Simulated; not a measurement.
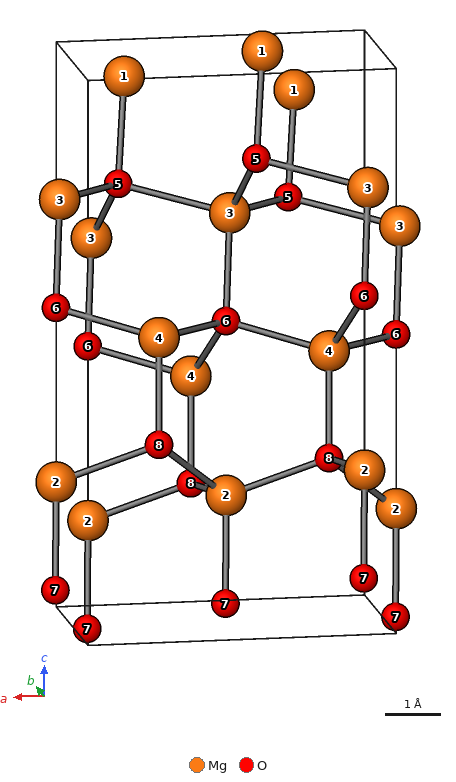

The structure (ball-and-stick view of the cell 2 times as large as that of the calculation, set on its symmetry axes, seen at an oblique angle; atoms are numbered from 1 in the order of the input). An atom can appear more than once, as a periodic image.

**Single-point calculation of MgO**

- system: MgO (Cm, 8 atoms in the cell)
- method: DFT PBEsol, scalar-relativistic, plane waves, PAW, PAW set soft_1, no spin polarisation

The structure derives from a Materials Project entry. Figures and captions count atoms from 1; the log counts them from 0 in places.

Log:
```
Warning: [file] the record states the generating functional pbe (its physics header spells it `PBE`), which answers neither for hamiltonian.xc's functional nor for the pbesol family's — results may be inconsistent (PPs are generated against a specific XC)
Warning: [file] the record states the generating functional pbe (its physics header spells it `PBE`), which answers neither for hamiltonian.xc's functional nor for the pbesol family's — results may be inconsistent (PPs are generated against a specific XC)
Engine: dft, aarch64-unknown-linux-gnu
Pseudopotentials: kind: paw
Pseudopotential: Mg, paw, valence charge 10, recommended cutoff 420 eV (normal), [file]
Pseudopotential: O, paw, valence charge 6, recommended cutoff 420 eV (normal), [file]
Functional definition: PBEsol
  exchange = pbesol_x
  correlation = pbesol_c
Crystal: 8 atoms, lattice volume = 102.947 Å³
Basis set: ecut = 520 eV, 2799 PW (Γ), exchange–correlation on 50×50×160 points (8 copies of the dense FFT grid, shifted against one another)
Bands: 40, of which v1, the nominal top of the filled ones, is band 32 counted from 1 (31 counted from 0)
Symmetry: 2 space group operations
Space group: Cm (ITA 8), of the structure as read, at distance tolerance 4.7e-5 Å
k-points: 95 of 324 (time reversal used)
Non-local potential: Mg, projectors of the file, l = 0: 3, l = 1: 2, l = 2: 1
Non-local potential: O, projectors of the file, l = 0: 2, l = 1: 2, l = 2: 1
PAW form: soft (Blöchl's): semilocal exchange-correlation on the pseudo side does not see the compensation charge
PAW frozen core: Mg, regenerated for the run's functional, and the local potential with it (the file was generated under x = pbe(κ = 0.804, μ = 0.2195149727645171), c = pbe(β = 0.06672455060314922))
PAW frozen core: O, regenerated for the run's functional, and the local potential with it (the file was generated under x = pbe(κ = 0.804, μ = 0.2195149727645171), c = pbe(β = 0.06672455060314922))
PAW one-centre angular grid: Mg, 110 points (default); XC on 64 Gauss nodes
PAW one-centre angular grid: O, 110 points (default); XC on 64 Gauss nodes
Initial density: superposition of atomic densities (chi_scale 0.1, normalization cell, long waves kept (reshape's long-wave potential 0.00 eV rms))
Initial wavefunctions: pseudopotential atomic-orbital guess
Functional: x = pbesol(κ = 0.804, μ = 0.12345679012345678), c = pbesol(β = 0.046)
SCF iter   1: F=—  HF=-9902.762475 eV  |F-HF|=—  |Δ(HF+E_count)|=         —  Δρ=6.55e-2  dr2=3.21e0  ethr=3.10e-3  ⟨swp⟩=6.3  Hψ=17022  notcnv=0  defer=2
preconditioner: auto → Resta (q_TF=auto, 2.520 Å⁻¹)  ε∞=3.3  [insulator: Δε(μ)=3.072 eV  Ē_g=13.524 eV  σ=0.050 eV  W_gap=1.00  n_scr=38 (ndim 8)  ℏωp=20.7 eV  f_vac=0.000  D(μ)=0.00/eV (n_scr^D=0)  ε∞_Penn≈3.3]
SCF iter   2: F=—  HF=-9902.233983 eV  |F-HF|=—  |Δ(HF+E_count)|=   5.28e-1  Δρ=3.38e-2  dr2=1.12e0  ethr=3.10e-3  ⟨swp⟩=2.8  Hψ=7335  notcnv=0  defer=357
SCF iter   3: F=—  HF=-9902.144475 eV  |F-HF|=—  |Δ(HF+E_count)|=   8.95e-2  Δρ=5.90e-3  dr2=4.56e-2  ethr=1.75e-3  ⟨swp⟩=3.0  Hψ=6506  notcnv=0  defer=357
SCF iter   4: F=—  HF=-9902.148152 eV  |F-HF|=—  |Δ(HF+E_count)|=   3.68e-3  Δρ=1.39e-3  dr2=1.77e-3  ethr=7.13e-5  ⟨swp⟩=3.0  Hψ=6506  notcnv=0  defer=357
SCF iter   5: F=—  HF=-9902.150010 eV  |F-HF|=—  |Δ(HF+E_count)|=   1.86e-3  Δρ=3.43e-4  dr2=8.58e-5  ethr=2.77e-6  ⟨swp⟩=2.0  Hψ=4583  notcnv=0  defer=357
SCF iter   6: F=—  HF=-9902.150225 eV  |F-HF|=—  |Δ(HF+E_count)|=   2.15e-4  Δρ=6.96e-5  dr2=3.27e-6  ethr=1.34e-7  ⟨swp⟩=2.0  Hψ=4955  notcnv=0  defer=357
SCF iter   7: F=—  HF=-9902.150231 eV  |F-HF|=—  |Δ(HF+E_count)|=   6.38e-6  Δρ=1.06e-5  dr2=1.25e-7  ethr=5.11e-9  ⟨swp⟩=2.0  Hψ=4880  notcnv=0  defer=357
SCF iter   8: F=-9902.150231 eV  HF=-9902.150231 eV  |F-HF|=3.18e-9  |Δ(HF+E_count)|=   1.03e-7  Δρ=4.22e-6  dr2=1.41e-8  ethr=1.56e-10  ⟨swp⟩=14.1  Hψ=27144  notcnv=0
SCF 1 converged in 8 iterations: F = -9902.150231 eV  dr2 = 1.41e-8
  greatest PAW one-centre occupation: 1.000 electrons in one spin orbital (limit 2), on the Mg atom at site 2 (counted from 0), in its partial waves of l = 0
```

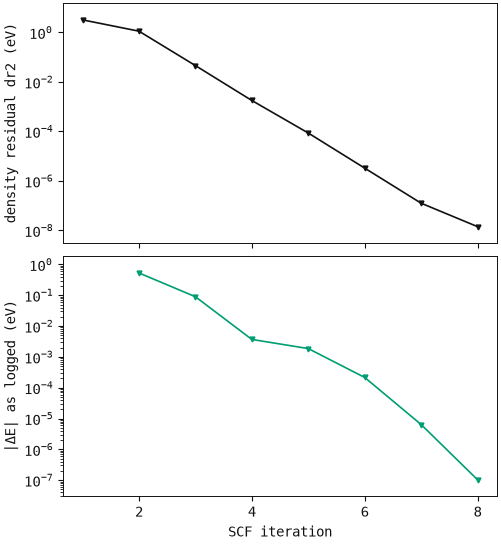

Convergence of the self-consistent field: density residual dr2 and size of the energy change against the SCF iteration. The residual falls at every step.

```
SCF converged after 8 iterations
Free energy (F): -9902.150231 eV
Harris-Foulkes:  -9902.150231 eV  (|F-HF|=3.18e-9)
Internal energy: -9902.150231 eV  (E = F + TS)
E sigma→0 (E₀):  -9902.150231 eV
Fermi energy:    5.432552 eV
--- Per-component energies (eV) ---
  E_band       = -1396.374410
  E_kinetic    = 956.835138
  E_local      = -8011.004002  (includes V_loc(G=0)·N_el)
  E_nonlocal   = 991.455104
  E_hartree    = 2754.166398
  E_xc         = -391.431920
  E_vxc        = -503.807537  (∫ρ·V_xc dr)
  E_paw        = -1784.948234  (= ΣΔE_a)
  E_vpaw       = -338.188529  (= ΣTr[D̂ρ^β])
  E_aug_tail   = 0.000827  (compensation charges beyond the density's cutoff)
  E_ewald      = -4417.600144
  E_core_change = 0.376601  (= ΣΔE_core)
  E_smearing   = -0.000000  (= −TS)
  E_closure    = 0.000000  (closes the sum)
  Σ components = -9902.150231   (vs F -9902.150231, Δ=0.00e0)
--- Forces (eV/Å), atoms counted from 1 ---
  atom   1  Mg     0.00000000     0.24461104    -0.04726366
  atom   2  Mg     0.00000000     0.00720198    -0.00774415
  atom   3  Mg     0.00000000     0.84435058    -0.16637433
  atom   4  Mg     0.00000000     0.01808092    -0.02818189
  atom   5  O      0.00000000    -0.86869094     0.19842836
  atom   6  O      0.00000000    -0.06644982     0.00904302
  atom   7  O      0.00000000    -0.18465768     0.01181906
  atom   8  O      0.00000000     0.00556990     0.03032895
  max |Σ_I F_I| component: 5.54e-5 eV/Å
--- Stress (GPa, compression-positive) ---
       -6.277736       0.000000       0.000000
        0.000000      -8.144430      -0.540839
        0.000000      -0.540846      -7.281429
  P = ⅓ Tr σ = -7.2345 GPa (-72.345 kbar)
--- Band table (eV; the first three rows and the last of 95) ---
  k-point 0: bands = ["-67.6575", "-67.6550", "-67.6525", "-67.6374", "-34.6280", "-34.6147", "-34.6104", "-34.6035", "-34.5998", "-34.5980", "-34.5971", "-34.5928", "-34.5914", "-34.5898", "-34.5834", "-34.5552", "-11.7981", "-11.5041", "-11.4912", "-11.1768", "0.9658", "2.0550", "2.1093", "3.4741", "3.5716", "3.6105", "3.6528", "3.6814", "3.7141", "3.7724", "3.8041", "3.9117", "6.9534", "9.2318", "9.3456", "11.8872", "13.0588", "15.9989", "16.4033", "17.6355"]
  k-point 1: bands = ["-67.6575", "-67.6550", "-67.6525", "-67.6374", "-34.6272", "-34.6176", "-34.6081", "-34.6035", "-34.5998", "-34.5980", "-34.5971", "-34.5928", "-34.5914", "-34.5897", "-34.5837", "-34.5552", "-11.7759", "-11.6150", "-11.3774", "-11.2020", "1.0414", "1.6172", "2.6239", "3.4769", "3.5754", "3.5970", "3.6397", "3.6651", "3.6994", "3.7256", "3.7651", "3.8389", "7.1961", "8.5099", "10.0665", "11.4996", "13.4768", "15.1628", "17.3154", "17.6993"]
  k-point 2: bands = ["-67.6575", "-67.6550", "-67.6525", "-67.6374", "-34.6261", "-34.6200", "-34.6068", "-34.6034", "-34.5997", "-34.5980", "-34.5971", "-34.5929", "-34.5914", "-34.5896", "-34.5840", "-34.5552", "-11.7139", "-11.7103", "-11.2746", "-11.2716", "1.2619", "1.2645", "3.1823", "3.1927", "3.4800", "3.5804", "3.5860", "3.6309", "3.7189", "3.7336", "3.7535", "3.8281", "7.7740", "7.7862", "10.8088", "10.8201", "14.2463", "14.2652", "17.8494", "17.9262"]
  k-point 94: bands = ["-67.6562", "-67.6540", "-67.6514", "-67.6362", "-34.6217", "-34.6213", "-34.6163", "-34.6131", "-34.6123", "-34.6072", "-34.6049", "-34.6037", "-34.5994", "-34.5950", "-34.5857", "-34.5737", "-11.2568", "-11.2508", "-11.0668", "-11.0623", "1.5537", "1.5843", "1.6795", "1.6963", "2.6826", "2.7085", "2.9453", "3.0232", "3.1209", "3.1276", "3.5962", "3.6535", "10.6854", "10.7445", "11.4336", "11.4741", "13.8183", "13.9118", "14.7304", "14.8507"]
```

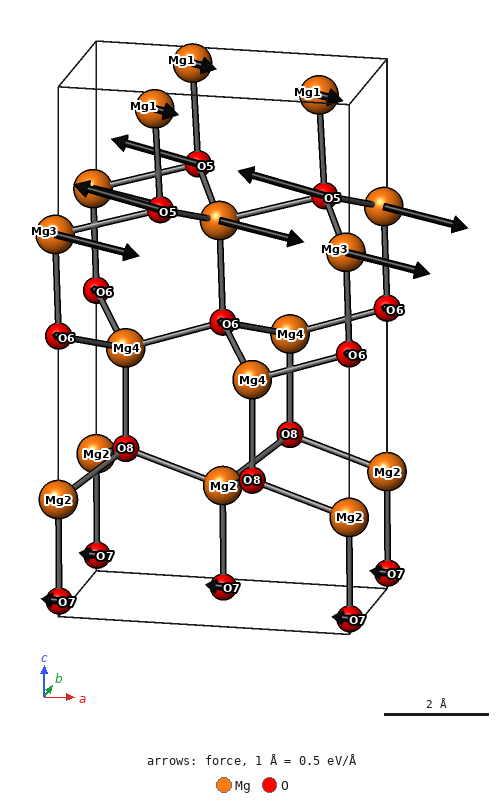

Forces on the atoms as black arrows (ball-and-stick view of the cell 2 times as large as that of the calculation, set on its symmetry axes, seen slightly off an axis; atoms are numbered from 1 in the order of the input); the smallest are left out. The largest act on O5 (0.89 eV/Å); Mg3 (0.86 eV/Å). The geometry is not a stationary point of this energy.

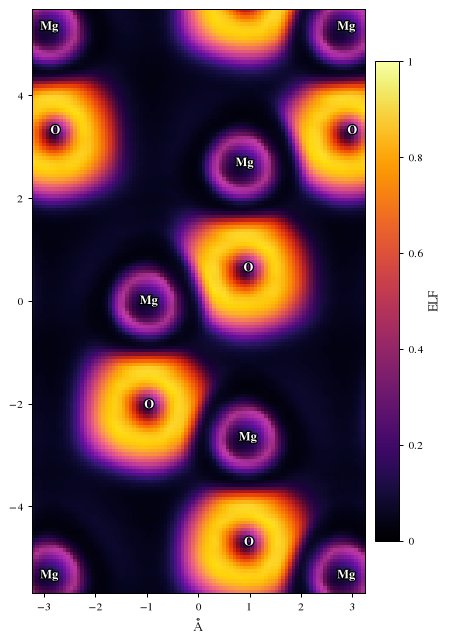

Electron localisation function on the (010) plane of the conventional cell. Atoms in the plane: Mg and O. Mg–O (2.00 Å): the ELF is about 0.40 at the midpoint. Mg–O (2.03 Å): the ELF is about 0.40 at the midpoint. Mg–O (2.18 Å): the ELF is about 0.40 at the midpoint. Core electrons are frozen (PAW), so the fields are smoothed inside the atomic spheres.

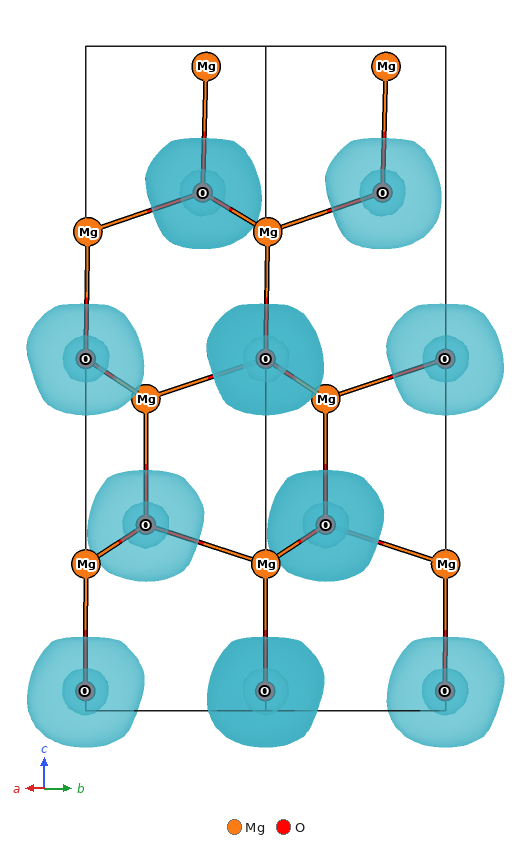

Isosurface of the ELF at 0.7 (cyan), seen along [110]. Only the valence region is drawn (cores and ρ < 0.01 e/Å³ removed). Sticks mark near contacts. The outline is the cell set on symmetry axes. Profiles from the grid: Mg–O (1.95 Å): the ELF is about 0.40 at the midpoint. Mg–O (2.00 Å): the ELF is about 0.40 at the midpoint.

This output came from the following input.

Input file:
```yaml
crystal:
  lattice:
    - [3.3367885332, 0.0, 0.0]
    - [-1.6683942666, 2.8897436368, 0.0]
    - [0.0, 0.0, 10.6764307036]
  atoms:
    - { symbol: Mg, position: [0.331239436, 0.6624788721, 0.9695925587] }
    - { symbol: Mg, position: [-3.90134e-05, -7.80268e-05, 0.2209429155] }
    - { symbol: Mg, position: [-0.0111723997, -0.0223447995, 0.7209429155] }
    - { symbol: Mg, position: [0.6664367033, 0.3328734066, 0.4695925587] }
    - { symbol: O, position: [0.3505364165, 0.7010728329, 0.7799203897] }
    - { symbol: O, position: [0.0008015854, 0.0016031707, 0.5295423161] }
    - { symbol: O, position: [0.0026285782, 0.0052571565, 0.0295423161] }
    - { symbol: O, position: [0.666595632, 0.333191264, 0.2799203897] }
basis:
  ecutwfc: 520.0
kpoints:
  mp_grid: { grid: [9, 9, 4] }
hamiltonian:
  xc: pbesol
  pseudopotentials: { kind: paw, paw: { folder: soft_1 } }
scf:
  occupations: { method: gaussian, width: 0.05 }
output:
  forces: true
  stress: true
  eigenvalues: true
  write_density: true
  write_potential: true
  elf: true
  volumetric_format: npy
```

Launch command:
```bash
dft run input.yaml --threads 2 --pin off --max-ram 4096MiB --backend cpu --events-out ev --progress --plain --runs-dir out
```

Key numbers:

| quantity | value |
| --- | --- |
| outcome | converged |
| space group (tolerance 0.01 Å) | Cm (8) |
| electrons treated | 64 |
| free energy | −9902.1502 eV |
| Fermi energy | 5.433 eV |
| gap on the k-point mesh | 3.04 eV |
| pressure | −7.23 GPa |
| largest force (length of the vector) | 0.891 eV/Å |
| hardware | 2 threads of Arm Neoverse N1, 98 GiB of memory available, shared host |
| wall time | 53 s (CPU time 1.7 min) |
| peak memory | 0.59 GiB |

Remarks:

The program warns: the PAW datasets were made with another functional. The cell is under a tension of 7.2 GPa at this level, so it is not at its equilibrium volume.
